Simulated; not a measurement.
**NaGe+ (triplet): correlated methods under varied settings at distance Ge1–Na2 = 2.626 Å**

Aim: run NaGe+ (triplet) at one geometry under a spread of methods and options, and see what each costs and gives.

Computed with an electronic-structure code, Gaussian basis. Level: the settings change from run to run.

53 further runs of the same task are left out: 29 for a known fault of the program, 18 that didn't finish, 6 set aside as unsound or not needed.

### Step 1. What is computed

The geometry derives from a PBE0/def2-TZVP stationary point (not a proven minimum). One bond is set to the value named and the two fragments are kept rigid. No spin-orbit coupling is included. The filled d shell of Ge may be among the frozen orbitals whatever the setting's name suggests; the logs give the count.

2 atoms, charge 1, spin multiplicity 3.

Atoms are counted from 1 here; the program's logs count them from 0.

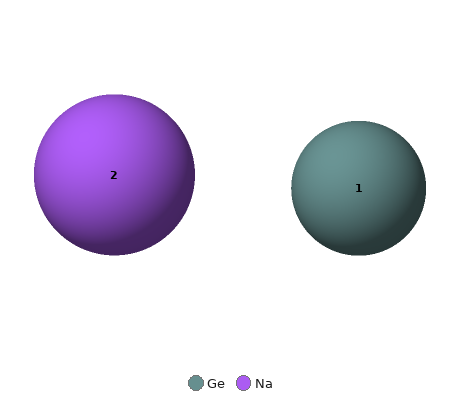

The structure; germanium teal, sodium purple; atoms are numbered from 1 in the order of the file.

As a file:

```xyz
2
charge 1, multiplicity 3
Ge    0.00000    0.00000    0.00000
Na    0.00000    0.00000    2.62600
```

### Step 2. BCCD on UHF/6-31G

Input file in.yaml:

```yaml
crystal:
  periodic: [false, false, false]
  atoms:
    - {symbol: Ge, position_ang: [0.000000, 0.000000, 0.000000]}
    - {symbol: Na, position_ang: [0.000000, 0.000000, 2.626000]}
basis:
  gaussian: {orbitals: 6-31G}
total_charge: 1
magnetization: {spin_polarized: true, initial_magnetization: 2}
correlation: {method: bccd, electrons: valence}
accuracy: high
```

The run is started by

```console
dft run in.yaml --threads 1 --pin off --events-out ev --progress --plain --max-ram 2393MiB
```

The program printed (excerpt; [...] marks lines left out):

```text
Functional definition: HF
  name "HF"
  cite "Fock, Z. Phys. 61, 126 (1930) doi:10.1007/BF01340294"
  parent pbe
[...]
647 factors; integrals over basis functions are off by at most 4.4e-9 eV
[...]
mean field -60862.36038078 eV, -2236.6504900040 hartree, gradient 9.5e-9 eV, S^2 2.001818; 9 other end points of the search recorded, 0 dependent functions left out
determinant -60862.36038078 eV, -2236.6504900040 hartree, with singles and doubles -60867.02396157 eV, -2236.8218734369 hartree
determinant -60861.74363584 eV, -2236.6278250456 hartree, with singles and doubles -60866.37548069 eV, -2236.7980422044 hartree
10 core orbitals not correlated: weight in the atoms' cores, before any rotation towards them, 1.000 or more for the frozen orbitals, at most 0.000 for the correlated occupied ones
reference -60862.36038078 eV, -2236.6504900040 hartree; 12, 10 occupied and 20, 22 virtual orbitals, 647 factors
second order -4.78764061 eV of doubles, -0.00000000 eV of singles
cycle   1  -4.65936096 eV  change    4.2e-3 eV  update   2.4e-3
[...]
cycle  16  -4.65762972 eV  change   9.1e-10 eV  update  8.6e-10
Total energy: -60867.01801049 eV, -2236.8216547390 hartree
```

Run time: 4 s. Hardware: 1 thread of Arm Neoverse V1, shared host.

From the report: ⟨S²⟩ of the determinant 2.002 (pure triplet: 2.00); correlation -4.6576 eV; largest double amplitude 0.09.

### Step 3. CCSD on UHF/cc-pVDZ

Input file in.yaml:

```yaml
crystal:
  periodic: [false, false, false]
  atoms:
    - {symbol: Ge, position_ang: [0.000000, 0.000000, 0.000000]}
    - {symbol: Na, position_ang: [0.000000, 0.000000, 2.626000]}
basis:
  gaussian: {orbitals: cc-pVDZ, point_charges: [{charge: -0.50, position_ang: [3.837, -0.057, -0.776]}]}
total_charge: 1
magnetization: {spin_polarized: true, initial_magnetization: 2}
correlation: {method: ccsd, electrons: valence}
```

Launched as before.

The program printed (excerpt; [...] marks lines left out):

```text
Functional definition: HF
  name "HF"
  cite "Fock, Z. Phys. 61, 126 (1930) doi:10.1007/BF01340294"
  parent pbe
[...]
496 factors; integrals over basis functions are off by at most 4.4e-4 eV
[...]
mean field -60872.52694116 eV, -2237.0241042068 hartree, gradient 9.3e-6 eV, S^2 2.008903; 11 other end points of the search recorded, 0 dependent functions left out
determinant -60872.52694116 eV, -2237.0241042068 hartree, with singles and doubles -60874.51036290 eV, -2237.0969936114 hartree
determinant -60872.36574698 eV, -2237.0181804302 hartree, with singles and doubles -60874.35877683 eV, -2237.0914229260 hartree
determinant -60871.76743169 eV, -2236.9961927487 hartree, with singles and doubles -60873.79960465 eV, -2237.0708737277 hartree
determinant -60872.52694116 eV, -2237.0241042068 hartree, with singles and doubles -60874.50984139 eV, -2237.0969744464 hartree
determinant -60872.36574698 eV, -2237.0181804302 hartree, with singles and doubles -60874.35816808 eV, -2237.0914005548 hartree
10 core orbitals not correlated: weight in the atoms' cores, before any rotation towards them, 1.000 or more for the frozen orbitals, at most 0.000 for the correlated occupied ones
reference -60872.52694116 eV, -2237.0241042068 hartree; 12, 10 occupied and 23, 25 virtual orbitals, 496 factors
second order -1.55307537 eV of doubles, -0.00000000 eV of singles
cycle   1  -1.98289948 eV  change    7.5e-7 eV  update   1.8e-6
Total energy: -60874.50984064 eV, -2237.0969744187 hartree
```

Run time: 6.5 s. Hardware: 1 thread of Arm Neoverse V1, shared host.

From the report: ⟨S²⟩ of the determinant 2.009 (pure triplet: 2.00); correlation -1.9829 eV; T1 0.006; largest double amplitude 0.08.

### Step 4. MRCISD+Q(4,6)/STO-3G

Input file in.yaml:

```yaml
crystal:
  periodic: [false, false, false]
  atoms:
    - {symbol: Ge, position_ang: [0.000000, 0.000000, 0.000000]}
    - {symbol: Na, position_ang: [0.000000, 0.000000, 2.626000]}
basis:
  gaussian: {orbitals: STO-3G, fitting: {mean_field: def2-universal-jkfit}}
total_charge: 1
magnetization: {spin_polarized: false, initial_magnetization: 2}
correlation: {method: fic_mrcisd_q, electrons: outside_noble_gas, active_space: {window: {electrons: 4, orbitals: 6}}}
```

Same command.

The program printed (excerpt; [...] marks lines left out):

```text
Functional definition: HF
  name "HF"
  cite "Fock, Z. Phys. 61, 126 (1930) doi:10.1007/BF01340294"
  parent pbe
[...]
378 factors; integrals over basis functions are off by at most 1.6e-2 eV
[...]
mean field -60176.82470746 eV, -2211.4575186822 hartree, gradient 2.4e-6 eV, S^2 2.000000; 8 other end points of the search recorded, 0 dependent functions left out
reference -60176.82470746 eV, -2211.4575186822 hartree; 22, 20 occupied and 5, 7 virtual orbitals, 378 factors
state -60177.20942014 eV, -2211.4716566126 hartree
contracted CI cycle   1: correlation 0.00000000 eV, 0.0000000000 hartree, residual 3.40e-1 eV
contracted CI cycle   2: correlation -0.00370926 eV, -0.0001363129 hartree, residual 3.66e-2 eV
contracted CI cycle   3: correlation -0.00374003 eV, -0.0001374437 hartree, residual 3.03e-3 eV
contracted CI cycle   4: correlation -0.00374027 eV, -0.0001374525 hartree, residual 4.06e-4 eV
state -60177.20942014 eV, -2211.4716566126 hartree; corrected -60177.21316089 eV, -2211.4717940828 hartree
Total energy: -60177.21316089 eV, -2211.4717940828 hartree
```

It took 1.3 s on 1 thread of Arm Neoverse V1, shared host.

From the report: 60 determinants; active occupations 1.97, 1.00, 1.00, 0.03, 0.00, 0.00.

### Step 5. CCSDT on ROHF/def2-mTZVP

Input file in.yaml:

```yaml
crystal:
  periodic: [false, false, false]
  atoms:
    - {symbol: Ge, position_ang: [0.000000, 0.000000, 0.000000]}
    - {symbol: Na, position_ang: [0.000000, 0.000000, 2.626000]}
basis:
  gaussian: {orbitals: def2-mTZVP}
total_charge: 1
magnetization: {spin_polarized: false, initial_magnetization: 2}
correlation: {method: ccsdt, electrons: outside_noble_gas}
output: {forces: true}
```

Same command.

The program printed (excerpt; [...] marks lines left out):

```text
Functional definition: HF
  name "HF"
  cite "Fock, Z. Phys. 61, 126 (1930) doi:10.1007/BF01340294"
  parent pbe
[...]
736 factors; integrals over basis functions are off by at most 1.5e-7 eV
[...]
mean field -60871.51203486 eV, -2236.9868070884 hartree, gradient 4.3e-6 eV, S^2 2.000000; 9 other end points of the search recorded, 0 dependent functions left out
[...]
determinant -60871.51203486 eV, -2236.9868070884 hartree, with singles and doubles -60873.13054436 eV, -2237.0462862154 hartree
determinant -60870.89818060 eV, -2236.9642483602 hartree, with singles and doubles -60872.57102446 eV, -2237.0257242384 hartree
19 core orbitals not correlated: weight in the atoms' cores, before any rotation towards them, 1.000 or more for the frozen orbitals, at most 0.000 for the correlated occupied ones
reference -60871.51203486 eV, -2236.9868070884 hartree; 3, 1 occupied and 28, 30 virtual orbitals, 736 factors
second order -1.15226873 eV of doubles, -0.04910345 eV of singles
cycle   1  -1.48730162 eV  change   -2.9e-1 eV  update   4.9e-2
[...]
cycle  13  -1.64018927 eV  change    8.2e-8 eV  update   1.6e-7
[...]
Total energy: -60873.15222413 eV, -2237.0470829323 hartree
Atom 0 at     0.000000     0.000000     0.000000 Å, force     0.000000     0.000000    -1.516220 eV/Å
Atom 1 at     0.000000     0.000000     2.626000 Å, force    -0.000000    -0.000000     1.516220 eV/Å
Dipole moment:     0.000000     0.000000     1.525561 e Å
```

It took 11 s on 1 thread of Arm Neoverse V1, shared host.

From the report: correlation -1.6402 eV; T1 0.021; largest double amplitude 0.09.

### Step 6. MP2 on ROHF/def2-mTZVP

Edit in.yaml of step 5 so:

```diff
@@ -9,3 +9,3 @@
 magnetization: {spin_polarized: false, initial_magnetization: 2}
-correlation: {method: ccsdt, electrons: outside_noble_gas}
+correlation: {method: mp2, electrons: valence}
 output: {forces: true}
```

Same command.

The program printed (excerpt; [...] marks lines left out):

```text
Functional definition: HF
  name "HF"
  cite "Fock, Z. Phys. 61, 126 (1930) doi:10.1007/BF01340294"
  parent pbe
[...]
498 factors; integrals over basis functions are off by at most 4.5e-4 eV
[...]
mean field -60871.51201558 eV, -2236.9868063796 hartree, gradient 4.8e-6 eV, S^2 2.000000; 9 other end points of the search recorded, 0 dependent functions left out
[...]
10 core orbitals not correlated: weight in the atoms' cores, before any rotation towards them, 1.000 or more for the frozen orbitals, at most 0.000 for the correlated occupied ones
reference -60871.51201558 eV, -2236.9868063796 hartree; 12, 10 occupied and 28, 30 virtual orbitals, 498 factors
second order -6.40215535 eV of doubles, -0.05848772 eV of singles
[...]
Total energy: -60877.97265865 eV, -2237.2242306336 hartree
Atom 0 at     0.000000     0.000000     0.000000 Å, force     0.000000    -0.000000    -1.432810 eV/Å
Atom 1 at     0.000000     0.000000     2.626000 Å, force    -0.000000     0.000000     1.432810 eV/Å
Dipole moment:     0.000000     0.000000     1.524323 e Å
```

Run time: 2.9 s. Hardware: 1 thread of Arm Neoverse V1, shared host.

### Step 7. CCSD(T) on ROHF/def2-SVP

Input file in.yaml:

```yaml
crystal:
  periodic: [false, false, false]
  atoms:
    - {symbol: Ge, position_ang: [0.000000, 0.000000, 0.000000]}
    - {symbol: Na, position_ang: [0.000000, 0.000000, 2.626000]}
basis:
  gaussian: {orbitals: def2-SVP}
total_charge: 1
magnetization: {spin_polarized: false, initial_magnetization: 2}
correlation: {method: ccsd_t, electrons: outside_noble_gas}
scf: {lower_state_search: full}
```

Launched as before.

The program printed (excerpt; [...] marks lines left out):

```text
Functional definition: HF
  name "HF"
  cite "Fock, Z. Phys. 61, 126 (1930) doi:10.1007/BF01340294"
  parent pbe
[...]
451 factors; integrals over basis functions are off by at most 5.2e-4 eV
[...]
mean field -60862.88572226 eV, -2236.6697959475 hartree, gradient 1.7e-6 eV, S^2 2.000000; 14 other end points of the search recorded, 0 dependent functions left out
[...]
determinant -60862.88572226 eV, -2236.6697959475 hartree, with singles and doubles -60864.51992070 eV, -2236.7298516324 hartree
determinant -60862.30062368 eV, -2236.6482939711 hartree, with singles and doubles -60863.98927107 eV, -2236.7103506181 hartree
determinant -60862.88572226 eV, -2236.6697959475 hartree, with singles and doubles -60864.50999796 eV, -2236.7294869785 hartree
determinant -60862.30062368 eV, -2236.6482939711 hartree, with singles and doubles -60863.97851850 eV, -2236.7099554684 hartree
[...]
19 core orbitals not correlated: weight in the atoms' cores, before any rotation towards them, 1.000 or more for the frozen orbitals, at most 0.000 for the correlated occupied ones
reference -60862.88572226 eV, -2236.6697959475 hartree; 3, 1 occupied and 25, 27 virtual orbitals, 451 factors
second order -1.14254712 eV of doubles, -0.05086642 eV of singles
cycle   1  -1.62427546 eV  change    2.4e-7 eV  update   1.1e-6
perturbative correction -0.02720748 eV, -0.0009998565 hartree
Total energy: -60864.53720521 eV, -2236.7304868262 hartree
```

Wall time 3.2 s (1 thread of Arm Neoverse V1, shared host).

From the report: correlation -1.6515 eV; T1 0.021; largest double amplitude 0.09.

### Step 8. MRCISD+Q(relaxed)(2,5)/def2-SVP

Edit in.yaml of step 7 so:

```diff
@@ -9,3 +9,2 @@
 magnetization: {spin_polarized: false, initial_magnetization: 2}
-correlation: {method: ccsd_t, electrons: outside_noble_gas}
-scf: {lower_state_search: full}
+correlation: {method: fic_mrcisd_q_relaxed, electrons: outside_noble_gas, active_space: {window: {electrons: 2, orbitals: 5}}}
```

The command is unchanged.

The program printed (excerpt; [...] marks lines left out):

```text
Functional definition: HF
  name "HF"
  cite "Fock, Z. Phys. 61, 126 (1930) doi:10.1007/BF01340294"
  parent pbe
[...]
451 factors; integrals over basis functions are off by at most 5.2e-4 eV
[...]
mean field -60862.88572226 eV, -2236.6697959475 hartree, gradient 4.2e-6 eV, S^2 2.000000; 10 other end points of the search recorded, 0 dependent functions left out
reference -60862.88572226 eV, -2236.6697959475 hartree; 22, 20 occupied and 25, 27 virtual orbitals, 451 factors
state -60862.99540901 eV, -2236.6738268612 hartree
contracted CI cycle   1: correlation -0.00000000 eV, -0.0000000000 hartree, residual 7.05e0 eV
contracted CI cycle   2: correlation -1.43079374 eV, -0.0525807000 hartree, residual 1.61e0 eV
contracted CI cycle   3: correlation -1.50699346 eV, -0.0553809881 hartree, residual 5.66e-1 eV
contracted CI cycle   4: correlation -1.51682109 eV, -0.0557421469 hartree, residual 1.98e-1 eV
contracted CI cycle   5: correlation -1.51792295 eV, -0.0557826395 hartree, residual 4.70e-2 eV
contracted CI cycle   6: correlation -1.51799202 eV, -0.0557851779 hartree, residual 1.37e-2 eV
contracted CI cycle   7: correlation -1.51799867 eV, -0.0557854221 hartree, residual 4.72e-3 eV
contracted CI cycle   8: correlation -1.51799946 eV, -0.0557854513 hartree, residual 1.65e-3 eV
contracted CI cycle   9: correlation -1.51799955 eV, -0.0557854545 hartree, residual 5.51e-4 eV
state -60862.99540901 eV, -2236.6738268612 hartree; corrected -60864.59886850 eV, -2236.7327529105 hartree
WARN: 1 active orbitals are nearly empty or full. The corrections depend on them more than the energy does, and are more stable in an active space without them
Total energy: -60864.59886850 eV, -2236.7327529105 hartree
```

Wall time 3.9 s (1 thread of Arm Neoverse V1, shared host).

From the report: 8 determinants; active occupations 1.00, 1.00, 0.00, 0.00, 0.00. The report marks this result as in doubt.

### Step 9. CCSDT(Q)/B on ROHF/STO-3G

Input file in.yaml:

```yaml
crystal:
  periodic: [false, false, false]
  atoms:
    - {symbol: Ge, position_ang: [0.000000, 0.000000, 0.000000]}
    - {symbol: Na, position_ang: [0.000000, 0.000000, 2.626000]}
basis:
  gaussian: {orbitals: STO-3G}
total_charge: 1
magnetization: {spin_polarized: false, initial_magnetization: 2}
correlation: {method: ccsdt_q_b, electrons: valence}
scf: {lower_state_search: light}
```

Same command.

The program printed (excerpt; [...] marks lines left out):

```text
Functional definition: HF
  name "HF"
  cite "Fock, Z. Phys. 61, 126 (1930) doi:10.1007/BF01340294"
  parent pbe
[...]
345 factors; integrals over basis functions are off by at most 1.5e-7 eV
[...]
mean field -60176.81162233 eV, -2211.4570378129 hartree, gradient 1.8e-6 eV, S^2 2.000000; 8 other end points of the search recorded, 0 dependent functions left out
[...]
determinant -60176.81162233 eV, -2211.4570378129 hartree, with singles and doubles -60178.30778921 eV, -2211.5120209312 hartree
determinant -60175.80884444 eV, -2211.4201864048 hartree, with singles and doubles -60177.34871896 eV, -2211.4767757497 hartree
10 core orbitals not correlated: weight in the atoms' cores, before any rotation towards them, 1.000 or more for the frozen orbitals, at most 0.000 for the correlated occupied ones
reference -60176.81162233 eV, -2211.4570378129 hartree; 12, 10 occupied and 5, 7 virtual orbitals, 345 factors
second order -1.30507309 eV of doubles, -0.00129485 eV of singles
cycle   1  -1.39311817 eV  change   -8.7e-2 eV  update   4.4e-2
[...]
cycle  19  -1.54428518 eV  change   -1.6e-7 eV  update   1.5e-6
perturbative correction 0.00419477 eV, 0.0001541549 hartree
Total energy: -60178.35171275 eV, -2211.5136350916 hartree
```

Run time: 11 s. Hardware: 1 thread of Arm Neoverse V1, shared host; peak memory 0.46 GiB.

From the report: correlation -1.5401 eV; T1 0.004; largest double amplitude 0.12.

### Step 10. HF/def2-SVPD

Input file in.yaml:

```yaml
crystal:
  periodic: [false, false, false]
  atoms:
    - {symbol: Ge, position_ang: [0.000000, 0.000000, 0.000000]}
    - {symbol: Na, position_ang: [0.000000, 0.000000, 2.626000]}
basis:
  gaussian: {orbitals: def2-SVPD, point_charges: [{charge: -0.50, position_ang: [3.692, -0.826, -0.935]}]}
total_charge: 1
magnetization: {spin_polarized: true, initial_magnetization: 2}
hamiltonian: {xc: hf}
output: {orbitals: {seedname: orbitals}}
```

Same command.

The program printed:

```text
Functional definition: HF
  name "HF"
  cite "Fock, Z. Phys. 61, 126 (1930) doi:10.1007/BF01340294"
  parent pbe
  exchange = exact_x
  correlation = 0
525 factors; integrals over basis functions are off by at most 4.6e-4 eV
mean field evaluation 1: about -60864.3319 eV, gradient 7.3e0 eV
mean field evaluation 2: about -60864.3428 eV, gradient 7.3e0 eV
mean field evaluation 4: about -60864.6137 eV, gradient 7.5e-1 eV
mean field evaluation 8: about -60864.6224 eV, gradient 1.9e-3 eV
mean field evaluation 16: about -60863.0386 eV, gradient 6.0e0 eV
mean field evaluation 32: about -60864.4693 eV, gradient 5.3e-2 eV
mean field evaluation 64: about -60864.2896 eV, gradient 1.3e0 eV
mean field evaluation 96: about -60864.4576 eV, gradient 7.5e-1 eV
mean field -60864.62243385 eV, -2236.7336189212 hartree, gradient 5.4e-6 eV, S^2 2.009960; 2 other end points of the search recorded, 0 dependent functions left out
reference -60864.62243385 eV, -2236.7336189212 hartree; 22, 20 occupied and 34, 36 virtual orbitals, 525 factors
Total energy: -60864.62243385 eV, -2236.7336189212 hartree
```

It took 1.6 s on 1 thread of Arm Neoverse V1, shared host.

From the report: ⟨S²⟩ of the determinant 2.010 (pure triplet: 2.00).

### Step 11. All runs side by side

 † marks a result that the program doubts.

| level | correlated | functions | energy (eV) | time |
| --- | --- | --- | --- | --- |
| BCCD on UHF/6-31G | valence | 42 | -60867.0180 | 4 s |
| CCSD on UHF/cc-pVDZ (beside a point charge) | valence | 45 | -60874.5098 | 6.5 s |
| MRCISD+Q(4,6)/STO-3G | outside noble gas | 27 | -60177.2132 | 1.3 s |
| CCSDT on ROHF/def2-mTZVP | outside noble gas | 50 | -60873.1522 | 11 s |
| MP2 on ROHF/def2-mTZVP | valence | 50 | -60877.9727 | 2.9 s |
| CCSD(T) on ROHF/def2-SVP | outside noble gas | 47 | -60864.5372 | 3.2 s |
| MRCISD+Q(relaxed)(2,5)/def2-SVP † | outside noble gas | 47 | -60864.5989 | 3.9 s |
| CCSDT(Q)/B on ROHF/STO-3G | valence | 27 | -60178.3517 | 11 s |
| HF/def2-SVPD (beside a point charge) |  | 56 | -60864.6224 | 1.6 s |

### Step 12. What came out

| quantity | value |
| --- | --- |
| runs | 9 |
| quickest | MRCISD+Q(4,6)/STO-3G, 1.3 s |
| slowest | CCSDT(Q)/B on ROHF/STO-3G, 11 s |

What this shows: Total energies in different bases, with other cores or another treatment of relativity can't be set against each other. CCSDT(Q)/B on ROHF/STO-3G took 8 times as long as MRCISD+Q(4,6)/STO-3G; the jobs differ in more than the method.
